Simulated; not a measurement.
**C5H12O: one molecule under many settings**

How do the results and run time of C5H12O respond when the settings are drawn wide?

Method: the settings change from run to run; program: unnamed code, Gaussian basis.

**1. The relaxed structure**

An earlier PBE0-D4 in a triple-zeta def2 set relaxation fixed the geometry.

SMILES `CC(C)(C)CO`, 18 atoms, charge 0, spin multiplicity 1.

Atoms are counted from 1 here; the program's logs count them from 0.

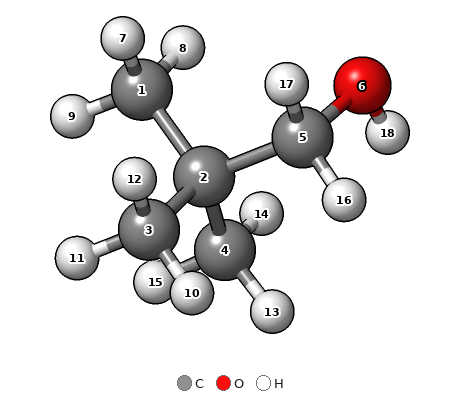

The structure; carbon grey, oxygen red, hydrogen white; atoms are numbered from 1 in the order of the file.

**2. PBEsol/def2-SVPD**

Set apart from the defaults: relativity set to scalar, high accuracy, the search for lower states set to full.

Input file in.yaml:

```yaml
crystal:
  periodic: [false, false, false]
  atoms:
    - {symbol: C, position_ang: [-0.341712, -1.384150, 0.649448]}
    - {symbol: C, position_ang: [0.138037, -0.083255, 0.015936]}
    - {symbol: C, position_ang: [1.631694, 0.098452, 0.260304]}
    - {symbol: C, position_ang: [-0.135538, -0.104699, -1.485103]}
    - {symbol: C, position_ang: [-0.585912, 1.102083, 0.659703]}
    - {symbol: O, position_ang: [-1.989687, 1.074085, 0.523080]}
    - {symbol: H, position_ang: [-0.102474, -1.409817, 1.716368]}
    - {symbol: H, position_ang: [-1.423310, -1.490127, 0.546197]}
    - {symbol: H, position_ang: [0.136370, -2.246615, 0.177011]}
    - {symbol: H, position_ang: [2.001117, 1.021122, -0.197052]}
    - {symbol: H, position_ang: [2.197993, -0.734454, -0.164481]}
    - {symbol: H, position_ang: [1.853718, 0.140425, 1.330545]}
    - {symbol: H, position_ang: [0.162465, 0.837254, -1.956670]}
    - {symbol: H, position_ang: [-1.194080, -0.279407, -1.698869]}
    - {symbol: H, position_ang: [0.424103, -0.909334, -1.968869]}
    - {symbol: H, position_ang: [-0.173064, 2.038074, 0.254822]}
    - {symbol: H, position_ang: [-0.392502, 1.099901, 1.736394]}
    - {symbol: H, position_ang: [-2.207211, 1.230461, -0.398765]}
basis:
  gaussian: {orbitals: def2-SVPD}
hamiltonian: {xc: {name: PBEsol}, pseudopotentials: {relativity: scalar}}
accuracy: high
scf: {lower_state_search: full}
```

Command:

```console
$ dft run in.yaml --threads 2 --pin off --events-out ev --progress --plain --max-ram 22528MiB --backend cpu
```

The program printed:

```text
Functional definition: PBEsol
  name "PBEsol"
  cite "Perdew et al., Phys. Rev. Lett. 100, 136406 (2008) doi:10.1103/PhysRevLett.100.136406"
  cite "Perdew, Burke & Ernzerhof, Phys. Rev. Lett. 77, 3865 (1996) doi:10.1103/PhysRevLett.77.3865"
  parent pbesol
  exchange = pbesol_x
  correlation = pbesol_c
4462 factors; integrals over basis functions are off by at most 3.5e-9 eV
mean field evaluation 1: about -7368.3480 eV, gradient 8.6e1 eV
mean field evaluation 2: about -7368.3422 eV, gradient 8.6e1 eV
mean field evaluation 4: about -7385.0712 eV, gradient 2.2e1 eV
mean field evaluation 8: about -7386.0298 eV, gradient 1.4e-1 eV
mean field evaluation 16: about -7386.0307 eV, gradient 2.9e-5 eV
mean field -7386.03073612 eV, -271.4316231209 hartree, gradient 8.5e-8 eV, S^2 0.000000; 0 other end points of the search recorded, 0 dependent functions left out
reference -7386.03074124 eV, -271.4316233091 hartree; 25, 25 occupied and 194, 194 virtual orbitals, 4462 factors
Total energy: -7386.03074124 eV, -271.4316233091 hartree
Relativity: scalar
```

Wall time 19 s (2 threads of AMD EPYC 7R13, shared host); peak memory 1.5 GiB.

**3. LC-wPBE/ANO-RCC-VTZP**

Options: unrestricted orbitals, atoms shaken by 0.15 Å.

Input file in.yaml:

```yaml
crystal:
  periodic: [false, false, false]
  atoms:
    - {symbol: C, position_ang: [-0.551080, -1.423803, 0.755295]}
    - {symbol: C, position_ang: [0.187080, -0.088037, -0.073495]}
    - {symbol: C, position_ang: [1.498195, 0.043888, 0.282486]}
    - {symbol: C, position_ang: [-0.183303, 0.063348, -1.369000]}
    - {symbol: C, position_ang: [-0.623644, 0.977633, 0.501902]}
    - {symbol: O, position_ang: [-1.665459, 1.144086, 0.678646]}
    - {symbol: H, position_ang: [-0.076711, -1.634577, 1.638643]}
    - {symbol: H, position_ang: [-1.146561, -1.501074, 0.684266]}
    - {symbol: H, position_ang: [0.153359, -2.387228, -0.010150]}
    - {symbol: H, position_ang: [2.194546, 1.362716, -0.176989]}
    - {symbol: H, position_ang: [2.571558, -0.589722, 0.041121]}
    - {symbol: H, position_ang: [1.723940, 0.062275, 1.187777]}
    - {symbol: H, position_ang: [0.047697, 0.739658, -1.907199]}
    - {symbol: H, position_ang: [-1.423013, -0.338891, -1.672363]}
    - {symbol: H, position_ang: [0.377160, -0.891573, -1.907384]}
    - {symbol: H, position_ang: [-0.174363, 2.418039, 0.345303]}
    - {symbol: H, position_ang: [-0.268814, 1.020824, 1.636040]}
    - {symbol: H, position_ang: [-2.349971, 1.181311, -0.382012]}
basis:
  gaussian: {orbitals: ANO-RCC-VTZP}
magnetization: {spin_polarized: true, initial_magnetization: 0}
hamiltonian: {xc: {name: LC-wPBE}}
output: {forces: true}
```

Command:

```console
$ dft run in.yaml --threads 2 --pin off --events-out ev --progress --plain --max-ram 22528MiB --backend cuda --devices 0, --max-vram 18GiB
```

The program printed (excerpt; [...] marks lines left out):

```text
Functional definition: LC-wPBE
  name "LC-wPBE"
  cite "Vydrov & Scuseria, J. Chem. Phys. 125, 234109 (2006) doi:10.1063/1.2409292"
  cite "Heyd & Scuseria, J. Chem. Phys. 120, 7274 (2004) doi:10.1063/1.1668634"
  cite "Ernzerhof & Perdew, J. Chem. Phys. 109, 3313 (1998) doi:10.1063/1.476928"
  cite "Perdew, Burke & Ernzerhof, Phys. Rev. Lett. 77, 3865 (1996) doi:10.1103/PhysRevLett.77.3865"
  parent pbe
[...]
1983 factors; their error is unknown
863 factors; integrals over basis functions are off by at most 2.1e-5 eV
[...]
mean field -7403.13189921 eV, -272.0600792728 hartree, gradient 3.9e-5 eV, S^2 0.000000; 0 other end points of the search recorded, 0 dependent functions left out
[...]
reference -7403.13189923 eV, -272.0600792736 hartree; 25, 25 occupied and 323, 323 virtual orbitals, 1983 factors
Total energy: -7403.13189923 eV, -272.0600792736 hartree
Relativity: scalar
[...]
Atom 8 at     0.153359    -2.387228    -0.010150 Å, force    -2.781994     2.733719     2.389814 eV/Å
Atom 9 at     2.194546     1.362716    -0.176989 Å, force    -2.645467    -3.745274     1.312358 eV/Å
Atom 10 at     2.571558    -0.589722     0.041121 Å, force    -3.841605     0.787367    -0.733966 eV/Å
Atom 11 at     1.723940     0.062275     1.187777 Å, force     0.898156     0.806027     8.521456 eV/Å
Atom 12 at     0.047697     0.739658    -1.907199 Å, force     2.995114     9.599444    -6.197552 eV/Å
Atom 13 at    -1.423013    -0.338891    -1.672363 Å, force     3.646329     1.667257     1.230700 eV/Å
Atom 14 at     0.377160    -0.891573    -1.907384 Å, force    -1.482057     2.120440     0.536496 eV/Å
Atom 15 at    -0.174363     2.418039     0.345303 Å, force     0.761142    -2.917066    -0.855547 eV/Å
Atom 16 at    -0.268814     1.020824     1.636040 Å, force     0.791380    -0.217165    -1.298629 eV/Å
Atom 17 at    -2.349971     1.181311    -0.382012 Å, force     2.549546    -0.203736     3.943419 eV/Å
Dipole moment:    -0.159608    -0.364786    -0.123562 e Å
```

It took 11 s on 1 × H100 (card shared with other runs) with 2 threads of AMD EPYC 7R13, shared host; peak host memory 1.5 GiB.

Largest force 88.720 eV/Å, dipole 2.00 D, ⟨S²⟩ 0.000.

**4. PBEsol/aug-pcseg-2**

This run has D3(BJ) dispersion.

Input file in.yaml:

```yaml
crystal:
  periodic: [false, false, false]
  atoms:
    - {symbol: C, position_ang: [-0.341712, -1.384150, 0.649448]}
    - {symbol: C, position_ang: [0.138037, -0.083255, 0.015936]}
    - {symbol: C, position_ang: [1.631694, 0.098452, 0.260304]}
    - {symbol: C, position_ang: [-0.135538, -0.104699, -1.485103]}
    - {symbol: C, position_ang: [-0.585912, 1.102083, 0.659703]}
    - {symbol: O, position_ang: [-1.989687, 1.074085, 0.523080]}
    - {symbol: H, position_ang: [-0.102474, -1.409817, 1.716368]}
    - {symbol: H, position_ang: [-1.423310, -1.490127, 0.546197]}
    - {symbol: H, position_ang: [0.136370, -2.246615, 0.177011]}
    - {symbol: H, position_ang: [2.001117, 1.021122, -0.197052]}
    - {symbol: H, position_ang: [2.197993, -0.734454, -0.164481]}
    - {symbol: H, position_ang: [1.853718, 0.140425, 1.330545]}
    - {symbol: H, position_ang: [0.162465, 0.837254, -1.956670]}
    - {symbol: H, position_ang: [-1.194080, -0.279407, -1.698869]}
    - {symbol: H, position_ang: [0.424103, -0.909334, -1.968869]}
    - {symbol: H, position_ang: [-0.173064, 2.038074, 0.254822]}
    - {symbol: H, position_ang: [-0.392502, 1.099901, 1.736394]}
    - {symbol: H, position_ang: [-2.207211, 1.230461, -0.398765]}
basis:
  gaussian: {orbitals: aug-pcseg-2}
hamiltonian: {xc: {name: PBEsol}, dispersion: d3bj}
output: {forces: true}
```

Same command.

The program printed (excerpt; [...] marks lines left out):

```text
Functional definition: PBEsol
  name "PBEsol"
  cite "Perdew et al., Phys. Rev. Lett. 100, 136406 (2008) doi:10.1103/PhysRevLett.100.136406"
  cite "Perdew, Burke & Ernzerhof, Phys. Rev. Lett. 77, 3865 (1996) doi:10.1103/PhysRevLett.77.3865"
  parent pbesol
[...]
1951 factors; their error is unknown
[...]
mean field -7390.55961511 eV, -271.5980563541 hartree, gradient 2.9e-5 eV, S^2 0.000000; 0 other end points of the search recorded, 0 dependent functions left out
[...]
reference -7390.55969378 eV, -271.5980592451 hartree; 25, 25 occupied and 527, 527 virtual orbitals, 1951 factors
Total energy: -7390.71155156 eV, -271.6036399157 hartree
Atom 0 at    -0.341712    -1.384150     0.649448 Å, force     0.096179     0.214441    -0.102470 eV/Å
Atom 1 at     0.138037    -0.083255     0.015936 Å, force     0.055106    -0.057500    -0.018519 eV/Å
[...]
Atom 8 at     0.136370    -2.246615     0.177011 Å, force     0.135841    -0.238896    -0.137180 eV/Å
Atom 9 at     2.001117     1.021122    -0.197052 Å, force     0.099211     0.267708    -0.133837 eV/Å
Atom 10 at     2.197993    -0.734454    -0.164481 Å, force     0.154257    -0.241208    -0.122904 eV/Å
Atom 11 at     1.853718     0.140425     1.330545 Å, force     0.057739     0.009190     0.310460 eV/Å
Atom 12 at     0.162465     0.837254    -1.956670 Å, force     0.093124     0.269354    -0.128523 eV/Å
Atom 13 at    -1.194080    -0.279407    -1.698869 Å, force    -0.320692    -0.051026    -0.052142 eV/Å
Atom 14 at     0.424103    -0.909334    -1.968869 Å, force     0.158652    -0.236172    -0.128908 eV/Å
Atom 15 at    -0.173064     2.038074     0.254822 Å, force     0.159484     0.284114    -0.129381 eV/Å
Atom 16 at    -0.392502     1.099901     1.736394 Å, force     0.074052    -0.012383     0.336955 eV/Å
Atom 17 at    -2.207211     1.230461    -0.398765 Å, force    -0.126950     0.078504    -0.549758 eV/Å
Dipole moment:     0.206966     0.011415    -0.246083 e Å
```

It took 3.4 s on 1 × H100 (card shared with other runs) with 2 threads of AMD EPYC 7R13, shared host; peak host memory 1.1 GiB.

Largest force 0.570 eV/Å, dipole 1.55 D.

**5. PBE/aug-cc-pVDZ**

This run has charge +1, multiplicity 2, density fitting with cc-pVTZ-jkfit.

in.yaml: that of step 4 with these lines changed.

```diff
@@ -22,4 +22,5 @@
 basis:
-  gaussian: {orbitals: aug-pcseg-2}
-hamiltonian: {xc: {name: PBEsol}, dispersion: d3bj}
-output: {forces: true}
+  gaussian: {orbitals: aug-cc-pVDZ, fitting: {mean_field: cc-pVTZ-jkfit}}
+total_charge: 1
+magnetization: {spin_polarized: true, initial_magnetization: 1}
+hamiltonian: {xc: {name: PBE}}
```

Command:

```console
$ dft run in.yaml --threads 2 --pin off --events-out ev --progress --plain --max-ram 22528MiB --backend cpu
```

The program printed:

```text
Functional definition: PBE
  name "PBE"
  cite "Perdew, Burke & Ernzerhof, Phys. Rev. Lett. 77, 3865 (1996) doi:10.1103/PhysRevLett.77.3865"
  parent pbe
  parameter kappa = 0.804
  parameter beta = 0.06672455060314922
  exchange = pbe_x(kappa = kappa, mu = beta*pi^2/3)
  correlation = pbe_c(beta = beta)
834 factors; integrals over basis functions are off by at most 1.5e-1 eV
mean field evaluation 1: about -7376.5606 eV, gradient 8.0e1 eV
mean field evaluation 2: about -7188.7516 eV, gradient 1.8e2 eV
mean field evaluation 4: about -7404.8701 eV, gradient 3.4e1 eV
mean field evaluation 8: about -7409.5706 eV, gradient 5.2e-1 eV
mean field evaluation 16: about -7409.5737 eV, gradient 2.6e-3 eV
mean field evaluation 32: about -7408.7802 eV, gradient 9.3e0 eV
mean field -7409.57370163 eV, -272.2968111455 hartree, gradient 1.1e-5 eV, S^2 0.751396; 8 other end points of the search recorded, 0 dependent functions left out
reference -7409.57378290 eV, -272.2968141319 hartree; 25, 24 occupied and 221, 222 virtual orbitals, 834 factors
Total energy: -7409.57378290 eV, -272.2968141319 hartree
```

Wall time 22 s (2 threads of AMD EPYC 7R13, shared host).

⟨S²⟩ 0.751.

**6. BHLYP/def2-TZVPD**

Set apart from the defaults: atoms shaken by 0.15 Å, density fitting with def2-universal-jkfit.

Input file in.yaml:

```yaml
crystal:
  periodic: [false, false, false]
  atoms:
    - {symbol: C, position_ang: [-0.315341, -1.681713, 0.613305]}
    - {symbol: C, position_ang: [0.023029, -0.096228, -0.255913]}
    - {symbol: C, position_ang: [1.679862, 0.143096, 0.278980]}
    - {symbol: C, position_ang: [-0.228962, -0.064268, -1.536617]}
    - {symbol: C, position_ang: [-0.668090, 0.905996, 0.813635]}
    - {symbol: O, position_ang: [-1.921903, 1.336181, 0.359805]}
    - {symbol: H, position_ang: [0.149196, -1.448190, 1.743934]}
    - {symbol: H, position_ang: [-1.544503, -1.202049, 0.567449]}
    - {symbol: H, position_ang: [0.015994, -2.224958, 0.092942]}
    - {symbol: H, position_ang: [2.197865, 0.900739, -0.016832]}
    - {symbol: H, position_ang: [2.330344, -0.690658, -0.246268]}
    - {symbol: H, position_ang: [1.829763, 0.279460, 1.304304]}
    - {symbol: H, position_ang: [0.292971, 0.955142, -1.781659]}
    - {symbol: H, position_ang: [-1.125793, -0.100821, -1.584991]}
    - {symbol: H, position_ang: [0.435229, -0.723183, -1.815844]}
    - {symbol: H, position_ang: [-0.459107, 1.893485, 0.074362]}
    - {symbol: H, position_ang: [-0.182474, 1.272395, 1.662294]}
    - {symbol: H, position_ang: [-2.131728, 1.278050, -0.461012]}
basis:
  gaussian: {orbitals: def2-TZVPD, fitting: {mean_field: def2-universal-jkfit}}
hamiltonian: {xc: {name: BHLYP}}
output: {forces: true}
```

Command:

```console
$ dft run in.yaml --threads 2 --pin off --events-out ev --progress --plain --max-ram 22528MiB --backend cuda --devices 0, --max-vram 18GiB
```

The program printed (excerpt; [...] marks lines left out):

```text
Functional definition: BHLYP
  name "BHLYP"
  cite "Becke, J. Chem. Phys. 98, 1372 (1993) doi:10.1063/1.464304"
  cite "Becke, Phys. Rev. A 38, 3098 (1988) doi:10.1103/PhysRevA.38.3098"
  cite "Lee, Yang & Parr, Phys. Rev. B 37, 785 (1988) doi:10.1103/PhysRevB.37.785"
[...]
668 factors; integrals over basis functions are off by at most 8.8e-1 eV
[...]
mean field -7413.62434804 eV, -272.4456696554 hartree, gradient 5.1e-5 eV, S^2 0.000000; 0 other end points of the search recorded, 0 dependent functions left out
[...]
reference -7413.62457019 eV, -272.4456778193 hartree; 25, 25 occupied and 308, 308 virtual orbitals, 668 factors
Total energy: -7413.62457019 eV, -272.4456778193 hartree
Atom 0 at    -0.315341    -1.681713     0.613305 Å, force   -10.210312    20.690337    13.473073 eV/Å
Atom 1 at     0.023029    -0.096228    -0.255913 Å, force     5.372616    -1.441927    17.816114 eV/Å
[...]
Atom 8 at     0.015994    -2.224958     0.092942 Å, force     7.439917   -14.621430   -12.299600 eV/Å
Atom 9 at     2.197865     0.900739    -0.016832 Å, force     2.068565     5.444757    -2.890419 eV/Å
Atom 10 at     2.330344    -0.690658    -0.246268 Å, force    -1.429006     1.020484     1.831269 eV/Å
Atom 11 at     1.829763     0.279460     1.304304 Å, force    -0.432143    -1.156123     1.706192 eV/Å
Atom 12 at     0.292971     0.955142    -1.781659 Å, force    -1.720862    -1.406488    -0.735554 eV/Å
Atom 13 at    -1.125793    -0.100821    -1.584991 Å, force   -10.923193    -0.941695    -2.745471 eV/Å
Atom 14 at     0.435229    -0.723183    -1.815844 Å, force     2.158140    -3.940163    -3.353023 eV/Å
Atom 15 at    -0.459107     1.893485     0.074362 Å, force     3.298512    -1.441279     2.285559 eV/Å
Atom 16 at    -0.182474     1.272395     1.662294 Å, force    -0.690908    -0.401172     1.836905 eV/Å
Atom 17 at    -2.131728     1.278050    -0.461012 Å, force    -1.069358    -0.820714    -7.608372 eV/Å
Dipole moment:     0.256712     0.021793    -0.289822 e Å
```

Run time: 4 s. Hardware: 1 × H100 (card shared with other runs) with 2 threads of AMD EPYC 7R13, shared host; peak host memory 0.86 GiB.

Largest force 26.718 eV/Å, dipole 1.86 D.

**7. HSE06/cc-pVTZ-DK**

Options: unrestricted orbitals, coordinates scaled by 1.05, a point charge of 1.00 e beside it, high accuracy.

Input file in.yaml:

```yaml
crystal:
  periodic: [false, false, false]
  atoms:
    - {symbol: C, position_ang: [-0.358797, -1.453358, 0.681920]}
    - {symbol: C, position_ang: [0.144939, -0.087417, 0.016732]}
    - {symbol: C, position_ang: [1.713279, 0.103375, 0.273319]}
    - {symbol: C, position_ang: [-0.142315, -0.109934, -1.559358]}
    - {symbol: C, position_ang: [-0.615207, 1.157188, 0.692688]}
    - {symbol: O, position_ang: [-2.089171, 1.127789, 0.549234]}
    - {symbol: H, position_ang: [-0.107597, -1.480308, 1.802186]}
    - {symbol: H, position_ang: [-1.494476, -1.564633, 0.573507]}
    - {symbol: H, position_ang: [0.143189, -2.358945, 0.185862]}
    - {symbol: H, position_ang: [2.101173, 1.072178, -0.206905]}
    - {symbol: H, position_ang: [2.307893, -0.771177, -0.172705]}
    - {symbol: H, position_ang: [1.946404, 0.147446, 1.397073]}
    - {symbol: H, position_ang: [0.170589, 0.879117, -2.054503]}
    - {symbol: H, position_ang: [-1.253784, -0.293377, -1.783812]}
    - {symbol: H, position_ang: [0.445309, -0.954800, -2.067313]}
    - {symbol: H, position_ang: [-0.181717, 2.139978, 0.267563]}
    - {symbol: H, position_ang: [-0.412127, 1.154896, 1.823214]}
    - {symbol: H, position_ang: [-2.317571, 1.291984, -0.418703]}
basis:
  gaussian: {orbitals: cc-pVTZ-DK, point_charges: [{charge: 1.00, position_ang: [6.803, 0.651, -0.037]}]}
magnetization: {spin_polarized: true, initial_magnetization: 0}
hamiltonian: {xc: {name: HSE06}}
accuracy: high
output: {forces: true}
```

Same command.

The program printed (excerpt; [...] marks lines left out):

```text
Functional definition: HSE06
  name "HSE06"
  cite "Heyd, Scuseria & Ernzerhof, J. Chem. Phys. 118, 8207 (2003) doi:10.1063/1.1564060"
  cite "Krukau, Vydrov, Izmaylov & Scuseria, J. Chem. Phys. 125, 224106 (2006) doi:10.1063/1.2404663"
  cite "Heyd & Scuseria, J. Chem. Phys. 120, 7274 (2004) doi:10.1063/1.1668634"
  cite "Ernzerhof & Perdew, J. Chem. Phys. 109, 3313 (1998) doi:10.1063/1.476928"
  cite "Perdew, Burke & Ernzerhof, Phys. Rev. Lett. 77, 3865 (1996) doi:10.1103/PhysRevLett.77.3865"
  parent pbe
[...]
  # The whole range is PBE's own exchange, as in plane waves. The composition of these papers is wPBEh.
[...]
6511 factors; integrals over basis functions are off by at most 2.3e-8 eV
132 factors; integrals over basis functions are off by at most 1.2e-9 eV
[...]
Atom 8 at     0.143189    -2.358945     0.185862 Å, force    -0.694101     1.294943     0.663019 eV/Å
Atom 9 at     2.101173     1.072178    -0.206905 Å, force    -0.616486    -1.272541     0.623042 eV/Å
Atom 10 at     2.307893    -0.771177    -0.172705 Å, force    -0.892657     1.129023     0.578548 eV/Å
Atom 11 at     1.946404     0.147446     1.397073 Å, force    -0.393023    -0.067152    -1.531828 eV/Å
Atom 12 at     0.170589     0.879117    -2.054503 Å, force    -0.448574    -1.361832     0.731100 eV/Å
Atom 13 at    -1.253784    -0.293377    -1.783812 Å, force     1.592780     0.275976     0.395637 eV/Å
Atom 14 at     0.445309    -0.954800    -2.067313 Å, force    -0.816684     1.158596     0.749125 eV/Å
Atom 15 at    -0.181717     2.139978     0.267563 Å, force    -0.666060    -1.376641     0.539375 eV/Å
Atom 16 at    -0.412127     1.154896     1.823214 Å, force    -0.419417    -0.043902    -1.615762 eV/Å
Atom 17 at    -2.317571     1.291984    -0.418703 Å, force     0.671070    -0.319997     2.030412 eV/Å
Dipole moment:    -0.029024    -0.005094    -0.248089 e Å
```

Wall time 18 s (1 × H100 (card shared with other runs) with 2 threads of AMD EPYC 7R13, shared host); peak host memory 1.6 GiB.

Largest force 2.393 eV/Å, dipole 1.20 D, ⟨S²⟩ 0.000.

(Continued in part 2 of 2.)
